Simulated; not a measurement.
**Run report: MgScAlO4, geometry relaxation (part 1 of 2)**

- system: MgScAlO4 (R3m, 7 atoms in the cell)
- method: DFT LDA, scalar-relativistic, plane waves, PAW, no spin polarisation

The structure derives from a Materials Project entry.

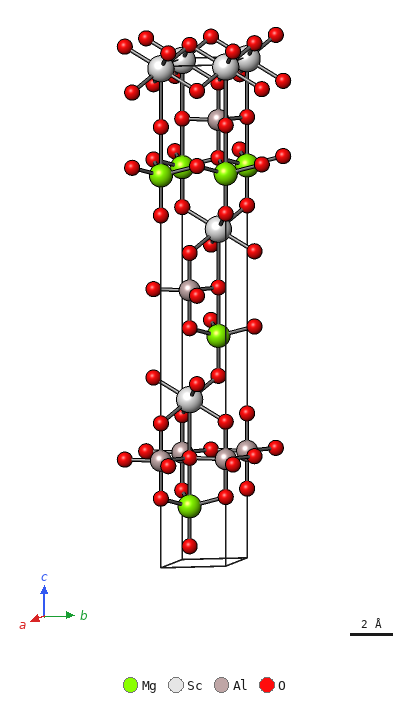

**Figure 1.** The input geometry (ball-and-stick view of the cell 3 times as large as that of the calculation, set on its symmetry axes, seen slightly off an axis; bonded neighbours outside the cell are drawn too). An atom can appear more than once, as a periodic image.

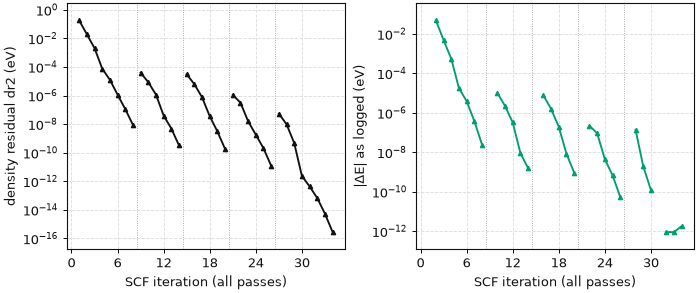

**Figure 2.** Convergence of the self-consistent field: density residual dr2 and size of the energy change against the SCF iteration. The dotted lines part the SCF passes of the relaxation: geometry steps, rejected trials and re-solves on a re-selected basis. The 5 passes take 6 to 8 iterations each, 34 in all.

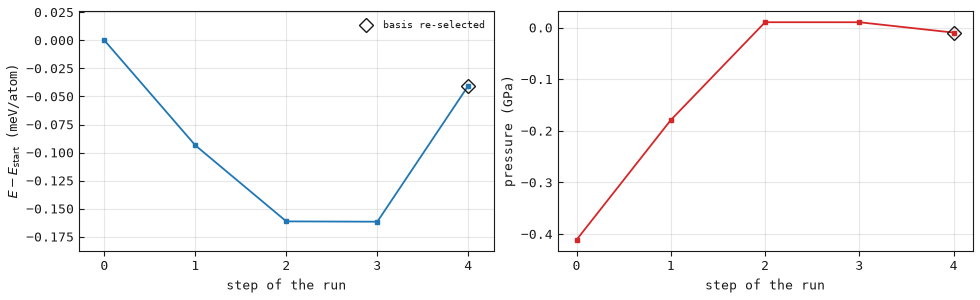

**Figure 3.** Progress of the relaxation, step by step (the first geometry is step 0 here and step 1 in the log). No atom moves by more than 0.005 Å relative to the cell. After 3 geometry steps the energy has fallen by 0.2 meV per atom. The largest force component goes from 0.019 to 0.0034 eV/Å. Pressure: −0.41 GPa at the start and −0.01 GPa at the end. A last SCF at the same geometry on a re-selected plane-wave basis shifts the energy by +0.1 meV per atom.

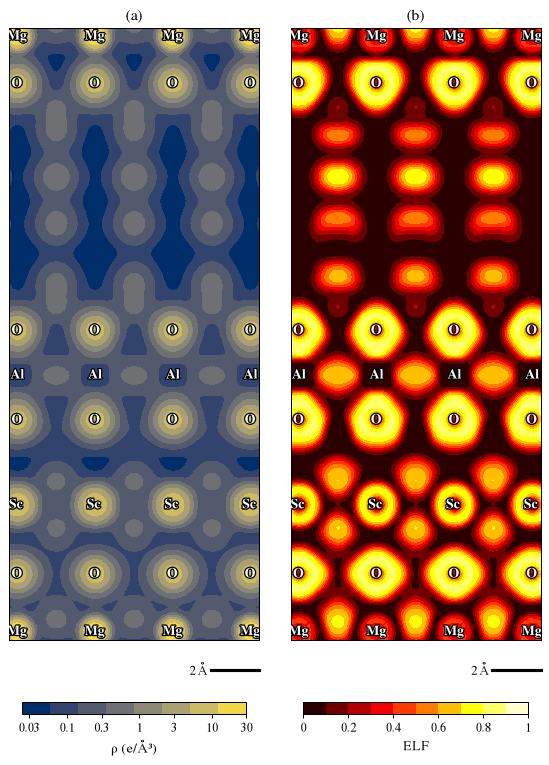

**Figure 4.** (a) valence charge density (pseudo); (b) ELF on the (100) plane of the conventional cell. The section cuts through Mg, Sc, Al and O sites. Al–O (1.85 Å): ρ is about 0.67 e/Å³ halfway; the ELF is about 0.80 at the midpoint. Mg–O (1.95 Å): ρ is about 0.47 e/Å³ halfway; the ELF is about 0.35 at the midpoint. Away from the nuclei the density in this plane falls to 0.02 e/Å³ at its lowest. The strong features right at Sc lie inside the PAW spheres (semicore, d or f shells) and say nothing about bonding. The fields are those of the smooth PAW valence density.

The input that produced these results follows, with the program's output.

## Input
```yaml
crystal:
  lattice:
    - [1.6048283085, 0.9265480559, 8.1915369445]
    - [-1.6048283085, 0.9265480559, 8.1915369445]
    - [0.0, -1.8530961118, 8.1915369445]
  atoms:
    - { symbol: Mg, position: [0.782646572, 0.782646572, 0.782646572] }
    - { symbol: Sc, position: [0.995490652, 0.995490652, 0.995490652] }
    - { symbol: Al, position: [0.2133625035, 0.2133625035, 0.2133625035] }
    - { symbol: O, position: [0.8792884826, 0.8792884826, 0.8792884826] }
    - { symbol: O, position: [0.1379390286, 0.1379390286, 0.1379390286] }
    - { symbol: O, position: [0.7029675525, 0.7029675525, 0.7029675525] }
    - { symbol: O, position: [0.2880018689, 0.2880018689, 0.2880018689] }
basis:
  ecutwfc: 420
kpoints:
  mp_grid: { grid: [9, 9, 9] }
hamiltonian:
  xc: lda
scf:
  occupations: { method: gaussian, width: 0.02 }
output:
  forces: true
  stress: true
  eigenvalues: true
  write_density: true
  write_potential: true
  elf: true
  volumetric_format: npy
relax:
  adjacent_minimum: "off"
  f_tol: 0.005
  max_steps: 80
  cell: { stress_tol: 0.05 }
```

Launched with:
```bash
dft run input.yaml --threads 4 --pin off --max-ram 10240MiB --backend cpu --events-out ev --progress --plain --runs-dir out
```

## The program's output
```
basis.fft_grid_basis auto: the FFT boxes are laid along the combinations [[1, -1, 0], [0, 1, 0], [0, -1, 1]] of the cell's own vectors, 3.210, 8.399 and 3.210 Å long. The dense box has 24×60×24 points. Along the cell's own vectors, as sized, it would have 60×60×60, 6.25 times as many. Of the 6 symmetry operations that the crystal satisfies within crystal.symmetry.tolerance (time reversal apart; of a slab, those that keep its plane) the dense box along the cell's own vectors carries 6, and the one as laid loses 4 of those. basis.fft_grid_basis: typed keeps the cell's own vectors: state it where this run's energies or levels are differenced outside the engine with another run's, or held beside a run that keeps those vectors. Those combinations have planes normal to reciprocal vector 3, as the cell's own vectors have. Each planar average written beside output.write_density, output.write_potential has a row for each plane of the box: 24. The volumetric files lie along those combinations, not along the cell's own vectors: a cube or XSF file states them, and fields.json those of NumPy files.
Engine: dft, x86_64-unknown-linux-gnu
Pseudopotentials: kind: paw
Pseudopotential: Mg, paw, valence charge 10, recommended cutoff 420 eV (normal), Mg.paw
Pseudopotential: Sc, paw, valence charge 11, recommended cutoff 420 eV (normal), Sc.paw
Pseudopotential: Al, paw, valence charge 3, recommended cutoff 420 eV (normal), Al.paw
Pseudopotential: O, paw, valence charge 6, recommended cutoff 420 eV (normal), O.paw
Functional definition: SPW92
  exchange = slater_x
  correlation = pw_c
Crystal: 7 atoms, lattice volume = 73.082 Å³
Basis set: ecut = 420 eV, 1461 PW (Γ), FFT grids on a1−a2, a2, −a2+a3
Bands: 31, of which v1, the nominal top of the filled ones, is band 24 counted from 1 (23 counted from 0)
Symmetry: 6 space group operations
Space group: R3m (ITA 160), of the structure as read, at distance tolerance 4.2e-5 Å
k-points: 85 of 729 (time reversal used)
Non-local potential: Mg, projectors of the file, l = 0: 3, l = 1: 2, l = 2: 1
Non-local potential: Sc, projectors of the file, l = 0: 3, l = 1: 2, l = 2: 3, l = 3: 1
Non-local potential: Al, projectors of the file, l = 0: 2, l = 1: 2, l = 2: 1
Non-local potential: O, projectors of the file, l = 0: 2, l = 1: 2, l = 2: 1
PAW form: soft (Blöchl's): semilocal exchange-correlation on the pseudo side does not see the compensation charge
PAW frozen core: Mg, regenerated for the run's functional, and the local potential with it (the file was generated under x = pbe(κ = 0.804, μ = 0.2195149727645171), c = pbe(β = 0.06672455060314922))
PAW frozen core: Sc, regenerated for the run's functional, and the local potential with it (the file was generated under x = pbe(κ = 0.804, μ = 0.2195149727645171), c = pbe(β = 0.06672455060314922))
PAW frozen core: Al, regenerated for the run's functional, and the local potential with it (the file was generated under x = pbe(κ = 0.804, μ = 0.2195149727645171), c = pbe(β = 0.06672455060314922))
PAW frozen core: O, regenerated for the run's functional, and the local potential with it (the file was generated under x = pbe(κ = 0.804, μ = 0.2195149727645171), c = pbe(β = 0.06672455060314922))
PAW one-centre angular grid: Mg, 110 points (default); XC on 64 Gauss nodes
PAW one-centre angular grid: Sc, 590 points (default); XC on 64 Gauss nodes
PAW one-centre angular grid: Al, 110 points (default); XC on 64 Gauss nodes
PAW one-centre angular grid: O, 110 points (default); XC on 64 Gauss nodes
Initial density: superposition of atomic densities (neutral atoms: chi_scale 0, normalization atom), corrected by the library's trained network
Initial wavefunctions: pseudopotential atomic-orbital guess
Functional: x = slater, c = lda
SCF iter   1: F=—  HF=-6737.112097 eV  |F-HF|=—  |Δ(HF+E_count)|=         —  Δρ=1.67e-2  dr2=1.85e-1  ethr=1.77e-3  ⟨swp⟩=6.1  Hψ=11693  notcnv=0
preconditioner: auto → Resta (q_TF=auto, 2.544 Å⁻¹)  ε∞=4.0  [insulator: Δε(μ)=4.320 eV  Ē_g=15.477 eV  σ=0.020 eV  W_gap=1.00  n_scr=24 (ndim 8)  ℏωp=26.8 eV  f_vac=0.010  D(μ)=0.00/eV (n_scr^D=0)  ε∞_Penn≈4.0]
SCF iter   2: F=—  HF=-6737.062658 eV  |F-HF|=—  |Δ(HF+E_count)|=   4.94e-2  Δρ=4.93e-3  dr2=1.96e-2  ethr=3.85e-4  ⟨swp⟩=2.7  Hψ=4799  notcnv=0  defer=170
SCF iter   3: F=—  HF=-6737.057739 eV  |F-HF|=—  |Δ(HF+E_count)|=   4.92e-3  Δρ=1.58e-3  dr2=2.09e-3  ethr=4.09e-5  ⟨swp⟩=2.0  Hψ=3812  notcnv=0  defer=170
SCF iter   4: F=—  HF=-6737.057183 eV  |F-HF|=—  |Δ(HF+E_count)|=   5.56e-4  Δρ=2.71e-4  dr2=7.73e-5  ethr=4.36e-6  ⟨swp⟩=2.0  Hψ=3625  notcnv=0  defer=170
SCF iter   5: F=—  HF=-6737.057165 eV  |F-HF|=—  |Δ(HF+E_count)|=   1.81e-5  Δρ=9.70e-5  dr2=1.27e-5  ethr=1.61e-7  ⟨swp⟩=2.1  Hψ=3971  notcnv=0  defer=170
SCF iter   6: F=—  HF=-6737.057161 eV  |F-HF|=—  |Δ(HF+E_count)|=   3.96e-6  Δρ=4.26e-5  dr2=1.16e-6  ethr=2.65e-8  ⟨swp⟩=2.0  Hψ=3669  notcnv=0  defer=170
SCF iter   7: F=—  HF=-6737.057161 eV  |F-HF|=—  |Δ(HF+E_count)|=   3.89e-7  Δρ=1.10e-5  dr2=1.14e-7  ethr=2.43e-9  ⟨swp⟩=2.0  Hψ=3870  notcnv=0  defer=170
SCF iter   8: F=-6737.057161 eV  HF=-6737.057161 eV  |F-HF|=6.89e-9  |Δ(HF+E_count)|=   2.50e-8  Δρ=3.90e-6  dr2=8.86e-9  ethr=2.08e-10  ⟨swp⟩=12.6  Hψ=17192  notcnv=0
SCF 1 converged in 8 iterations: F = -6737.057161 eV  dr2 = 8.86e-9
  greatest PAW one-centre occupation: 1.001 electrons in one spin orbital (limit 2), on the Mg atom at site 0 (counted from 0), in its partial waves of l = 1
relax step   1: F+E_penalty+E_count = -6737.05716078 eV  Δ(F+E_penalty+E_count) = +0.000e0 eV  max|allowed force component| = 1.872e-2 eV/Å  Δτ_max = 0.0000 Å  P = -0.411 GPa  Ω = 73.082 Å³  (8 SCF iters, dr2 threshold 1.00e-7 eV, accepted)
Crystal: 7 atoms, lattice volume = 72.996 Å³
Initial density: handed on by an earlier stage of this run
Initial wavefunctions: those handed on with the density
iter 1 solved again at ethr=8.98e-8 eV; its pass at ethr=3.10e-3 eV (dr2=4.31e-5 eV) is discarded
SCF iter   1: F=—  HF=-6737.057829 eV  |F-HF|=—  |Δ(HF+E_count)|=         —  Δρ=1.99e-4  dr2=4.05e-5  ethr=8.98e-8  ⟨swp⟩=2.6  Hψ=11938  notcnv=0
preconditioner: auto → Resta (q_TF=auto, 2.544 Å⁻¹)  ε∞=3.9  [insulator: Δε(μ)=4.497 eV  Ē_g=15.618 eV  σ=0.020 eV  W_gap=1.00  n_scr=24 (ndim 8)  ℏωp=26.8 eV  f_vac=0.008  D(μ)=0.00/eV (n_scr^D=0)  ε∞_Penn≈3.9]
SCF iter   2: F=—  HF=-6737.057819 eV  |F-HF|=—  |Δ(HF+E_count)|=   1.03e-5  Δρ=6.14e-5  dr2=8.63e-6  ethr=8.44e-8  ⟨swp⟩=2.0  Hψ=3469  notcnv=0
SCF iter   3: F=—  HF=-6737.057816 eV  |F-HF|=—  |Δ(HF+E_count)|=   2.26e-6  Δρ=2.26e-5  dr2=1.17e-6  ethr=1.80e-8  ⟨swp⟩=2.5  Hψ=3777  notcnv=0
iter 4 did not close the SCF: its close was put off for the readings that it lacked (scf_convergence_deferred on its scf_iter line)
SCF iter   4: F=-6737.057816 eV  HF=-6737.057816 eV  |F-HF|=2.57e-8  |Δ(HF+E_count)|=   3.29e-7  Δρ=6.14e-6  dr2=3.96e-8  ethr=2.44e-9  ⟨swp⟩=2.1  Hψ=3453  notcnv=0
iter 5 did not close the SCF: its close was put off for the readings that it lacked (scf_convergence_deferred on its scf_iter line)
SCF iter   5: F=-6737.057816 eV  HF=-6737.057816 eV  |F-HF|=3.65e-9  |Δ(HF+E_count)|=   9.33e-9  Δρ=3.02e-6  dr2=4.96e-9  ethr=8.24e-11  ⟨swp⟩=2.1  Hψ=4465  notcnv=0
SCF iter   6: F=-6737.057816 eV  HF=-6737.057816 eV  |F-HF|=2.24e-10  |Δ(HF+E_count)|=   1.59e-9  Δρ=5.60e-7  dr2=3.25e-10  ethr=1.03e-11  ⟨swp⟩=5.1  Hψ=14582  notcnv=0
SCF 2 converged in 6 iterations: F = -6737.057816 eV  dr2 = 3.25e-10
relax step   2: F+E_penalty+E_count = -6737.05781607 eV  Δ(F+E_penalty+E_count) = -6.553e-4 eV  max|allowed force component| = 1.868e-2 eV/Å  Δτ_max = 0.0004 Å  P = -0.179 GPa  Ω = 72.996 Å³  energy of the carried Pulay correction = +4.872e-4 eV  (6 SCF iters, dr2 threshold 4.33e-7 eV, accepted)
Crystal: 7 atoms, lattice volume = 72.922 Å³
iter 1 solved again at ethr=6.79e-8 eV; its pass at ethr=3.10e-3 eV (dr2=3.26e-5 eV) is discarded
SCF iter   1: F=—  HF=-6737.058300 eV  |F-HF|=—  |Δ(HF+E_count)|=         —  Δρ=1.85e-4  dr2=3.14e-5  ethr=6.79e-8  ⟨swp⟩=2.7  Hψ=12199  notcnv=0
preconditioner: auto → Resta (q_TF=auto, 2.545 Å⁻¹)  ε∞=3.9  [insulator: Δε(μ)=4.505 eV  Ē_g=15.624 eV  σ=0.020 eV  W_gap=1.00  n_scr=24 (ndim 8)  ℏωp=26.8 eV  f_vac=0.008  D(μ)=0.00/eV (n_scr^D=0)  ε∞_Penn≈3.9]
SCF iter   2: F=—  HF=-6737.058292 eV  |F-HF|=—  |Δ(HF+E_count)|=   7.70e-6  Δρ=6.10e-5  dr2=6.23e-6  ethr=6.55e-8  ⟨swp⟩=2.0  Hψ=3426  notcnv=0
SCF iter   3: F=—  HF=-6737.058290 eV  |F-HF|=—  |Δ(HF+E_count)|=   1.60e-6  Δρ=2.01e-5  dr2=7.63e-7  ethr=1.30e-8  ⟨swp⟩=2.5  Hψ=3889  notcnv=0
iter 4 did not close the SCF: its close was put off for the readings that it lacked (scf_convergence_deferred on its scf_iter line)
SCF iter   4: F=-6737.058290 eV  HF=-6737.058290 eV  |F-HF|=2.22e-8  |Δ(HF+E_count)|=   1.97e-7  Δρ=5.66e-6  dr2=3.60e-8  ethr=1.59e-9  ⟨swp⟩=2.2  Hψ=3598  notcnv=0
iter 5 did not close the SCF: its close was put off for the readings that it lacked (scf_convergence_deferred on its scf_iter line)
SCF iter   5: F=-6737.058290 eV  HF=-6737.058290 eV  |F-HF|=2.17e-9  |Δ(HF+E_count)|=   8.55e-9  Δρ=2.17e-6  dr2=3.08e-9  ethr=7.49e-11  ⟨swp⟩=2.5  Hψ=4271  notcnv=0
SCF iter   6: F=-6737.058290 eV  HF=-6737.058290 eV  |F-HF|=1.32e-10  |Δ(HF+E_count)|=  9.46e-10  Δρ=3.67e-7  dr2=1.82e-10  ethr=6.42e-12  ⟨swp⟩=5.1  Hψ=14112  notcnv=0
SCF 3 converged in 6 iterations: F = -6737.058290 eV  dr2 = 1.82e-10
relax step   3: F+E_penalty+E_count = -6737.05829017 eV  Δ(F+E_penalty+E_count) = -4.741e-4 eV  max|allowed force component| = 7.606e-3 eV/Å  Δτ_max = 0.0013 Å  P = +0.011 GPa  Ω = 72.922 Å³  energy of the carried Pulay correction = +9.038e-4 eV  (6 SCF iters, dr2 threshold 8.20e-8 eV, accepted)
iter 1 solved again at ethr=2.34e-9 eV; its pass at ethr=3.10e-3 eV (dr2=1.12e-6 eV) is discarded
```
